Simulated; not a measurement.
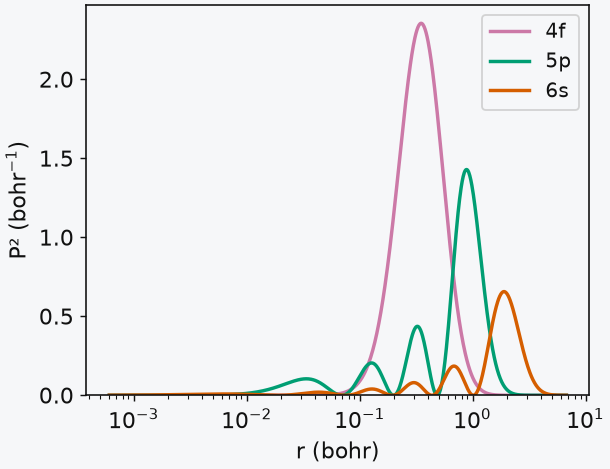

The Pb²⁺ ion; electrons: [Xe] 4f14 5d10 6s2. Level of theory: scalar-relativistic Kohn-Sham, TASK exchange with Perdew-Wang LDA correlation, spin-polarised, spherical densities, finite nucleus. Computed with the in-house radial solver.

The plot shows the radial probability densities P² of 6s, 5p and 4f.

Question: Read the plot.

Answer: 4f: outer maximum at 0.350 bohr, ⟨r⟩ = 0.454 bohr, 0 nodes, eigenvalue −152.3 eV; 5p: outer maximum at 0.883 bohr, ⟨r⟩ = 0.981 bohr, 3 nodes, eigenvalue −106.4 eV; 6s: outer maximum at 1.89 bohr, ⟨r⟩ = 2.12 bohr, 5 nodes, eigenvalue −28.2 eV.

The run behind this took 0.39 s on one thread (processor not recorded).
